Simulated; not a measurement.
# The cluster Nb₂O₂− (doublet): trial inputs and their diagnosis

Aim: try 2 inputs for the cluster Nb₂O₂− (doublet) as typed, read how each ends, and find what has to change.

The runs use an electronic-structure code, Gaussian basis; the settings change from run to run.

2 further runs of the same task are left out: 2 set aside as unsound or not needed. Runs told in other sessions of the task aren't counted.

## 1. The molecule

The geometry comes from an earlier relaxation with r2SCAN-D4 in a triple-zeta def2 set; it is a stationary point. Nb takes a core potential in def2 sets; no spin-orbit term is included.

4 atoms, charge -1, spin multiplicity 2.

Atoms are counted from 1 here; the program's logs count them from 0.

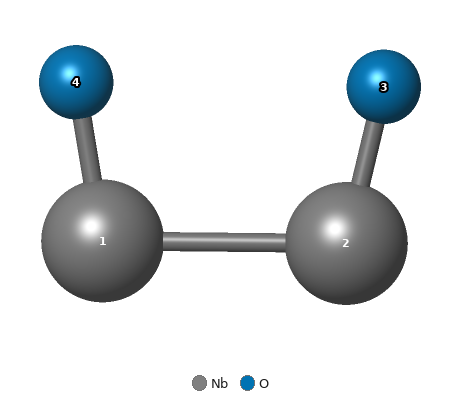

The structure; niobium grey, oxygen blue; atoms are numbered from 1 in the order of the file.

Coordinates:

```xyz
4
Nb2O2
Nb   -0.68974   -0.49438    1.29498
Nb    0.18329   -1.07384   -1.04769
O     0.80222    0.41205   -1.60105
O    -0.29576    1.15616    1.35376
```

## 2. Input 1

File in.yaml:

```yaml
crystal:
  periodic: [false, false, false]
  atoms:
    - {symbol: Nb, position_ang: [-0.689744, -0.494376, 1.294982]}
    - {symbol: Nb, position_ang: [0.183285, -1.073842, -1.047692]}
    - {symbol: O, position_ang: [0.802223, 0.412054, -1.601053]}
    - {symbol: O, position_ang: [-0.295764, 1.156164, 1.353763]}
basis:
  gaussian: {orbitals: def2-TZVPPP, fitting: {mean_field: def2-universal-jkfit}}
total_charge: -2
hamiltonian: {xc: {name: CAM-B3LYP}}
scf: {lower_state_search: off}
```

Run with:

```
$ dft run in.yaml --threads 4 --pin off --events-out ev --progress --plain --max-ram 3916MiB
```

Output:

```text
Error: <dir> can't be read: No such file or directory (os error 2)
```

Wall time 0.05 s (4 threads of Arm Neoverse V2, shared host).

**Diagnosis.** Nothing was computed: the input was turned down at the start. The line that matters: «<dir> can't be read: No such file or directory (os error 2)» The program finds no basis under the name given. Remedy: choose a basis that the program's library holds for every element. The input also asks for charge -2 and multiplicity 1, not those of the species named; set them back first.

## 3. Input 2

File in.yaml:

```yaml
crystal:
  periodic: [false, false, false]
  atoms:
    - {symbol: Nb, position_ang: [0.233285, -1.073842, -0.997692]}
    - {symbol: Nb, position_ang: [0.183285, -1.073842, -1.047692]}
    - {symbol: O, position_ang: [0.802223, 0.412054, -1.601053]}
    - {symbol: O, position_ang: [-0.295764, 1.156164, 1.353763]}
basis:
  gaussian: {orbitals: def2-SVPD}
total_charge: -2
hamiltonian: {xc: {name: CAM-B3LYP}, dispersion: d3bj}
output: {forces: true}
```

Launched as before.

Output, shortened:

```text
Functional definition: CAM-B3LYP
  name "CAM-B3LYP"
  cite "Yanai, Tew & Handy, Chem. Phys. Lett. 393, 51 (2004) doi:10.1016/j.cplett.2004.06.011"
  cite "Iikura, Tsuneda, Yanai & Hirao, J. Chem. Phys. 115, 3540 (2001) doi:10.1063/1.1383587"
  cite "Becke, Phys. Rev. A 38, 3098 (1988) doi:10.1103/PhysRevA.38.3098"
  cite "Lee, Yang & Parr, Phys. Rev. B 37, 785 (1988) doi:10.1103/PhysRevB.37.785"
  cite "Vosko, Wilk & Nusair, Can. J. Phys. 58, 1200 (1980) doi:10.1139/p80-159"
[...]
  # Exact exchange under (alpha + beta erf(omega r))/r, Becke's under what is left of 1/r.
[...]
995 factors; their error is unknown
285 factors; integrals over basis functions are off by at most 3.5e-5 eV
[...]
a density is far from that of the atoms, so the factors are made again for it
1286 factors; integrals over basis functions are off by at most 8.0e-5 eV
372 factors; integrals over basis functions are off by at most 2.4e-5 eV
mean field 23884.22820122 eV, 877.7291970836 hartree, gradient 3.8e-6 eV, S^2 0.000000; 0 other end points of the search recorded, 1 dependent functions left out
[...]
reference 23884.22811522 eV, 877.7291939231 hartree; 22, 22 occupied and 91, 91 virtual orbitals, 1286 factors
Total energy: 23884.08330209 eV, 877.7238721385 hartree
Atom 0 at     0.233285    -1.073842    -0.997692 Å, force 343630.696626    -1.009808 343634.418651 eV/Å
Atom 1 at     0.183285    -1.073842    -1.047692 Å, force -343626.823490    12.602517 -343636.378031 eV/Å
Atom 2 at     0.802223     0.412054    -1.601053 Å, force    -4.072843   -10.118022     3.174787 eV/Å
Atom 3 at    -0.295764     1.156164     1.353763 Å, force     0.199708    -1.474686    -1.215408 eV/Å
Dipole moment:     0.205691    -1.982816    -1.700612 e Å
```

Wall time 21 s (4 threads of Arm Neoverse V2, shared host).

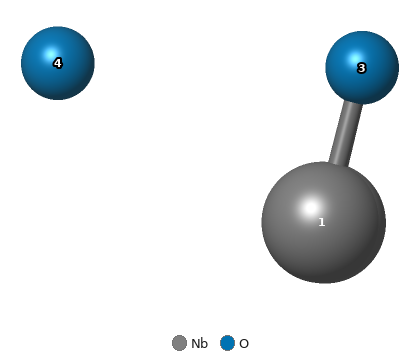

The geometry of this input.

Diagnosis: The run converged, but a converged run isn't a right one. One atom was put on top of another. The shortest distance is 0.07 Å (Nb1–Nb2), against 1.70 Å in the relaxed molecule. It also asks for charge -2 and multiplicity 1, another species or state than the molecule above. Its energy is no property of the relaxed molecule. To mend it, restore the atom's position, and set charge and spin to those of the species named.

## 4. Summary

| input | level | ended | cause | time |
| --- | --- | --- | --- | --- |
| 1 | CAM-B3LYP/def2-TZVPPP | refused | the program finds no basis under the name given | 0.05 s |
| 2 | CAM-B3LYP/def2-SVPD | converged | one atom was put on top of another | 21 s |

In words: 1 refused, 1 converged. A refusal costs next to no computing time. The dangerous case is the input that converges on a wrong geometry, charge, spin, basis or grid: often only a look at the input shows it.

A small anion of this charge may not be bound in the gas phase; the finite basis can hold electrons that would leave.
